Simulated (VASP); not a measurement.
# Vibrational modes of EuTiO₃

EuTiO₃ in the cubic space group Pm3̄m. The arrows show how the atoms move in two of the vibrations at the zone centre; half a period later all arrows turn round. Modes computed with PBE+U in VASP (6 × 6 × 6 k-points), at the computed lattice constants.

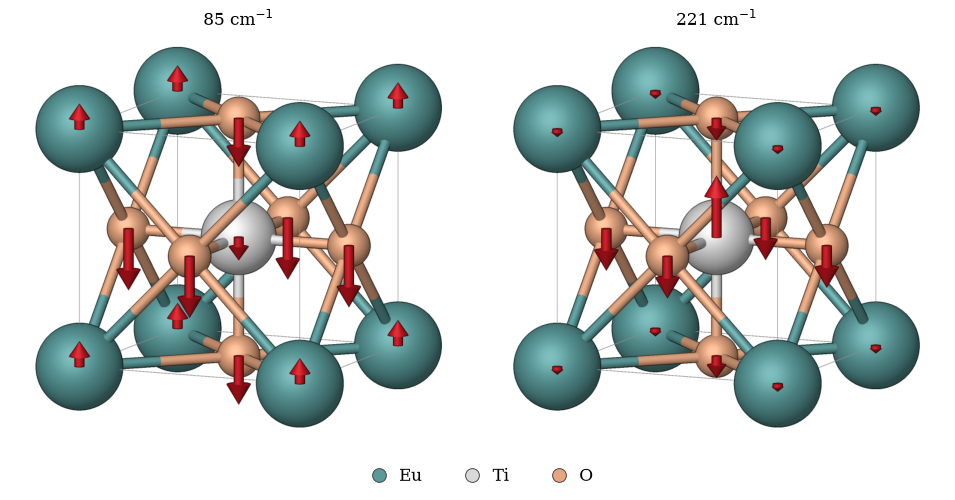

The mode at 85 cm⁻¹ is threefold, so the motion can also point elsewhere; in it O has 56 % of the kinetic energy. The mode at 221 cm⁻¹ is threefold, so the motion can also point elsewhere; in it Ti has 71 % of the kinetic energy.

The run is spin-polarised.

Run time: 12 min on 4 MPI ranks of AMD EPYC 7R43 (Zen 3), shared host (VASP, finite displacements, PBE+U, spin-polarised, EuTiO3, 5 atoms, k-mesh 6×6×6, cutoff 520 eV).
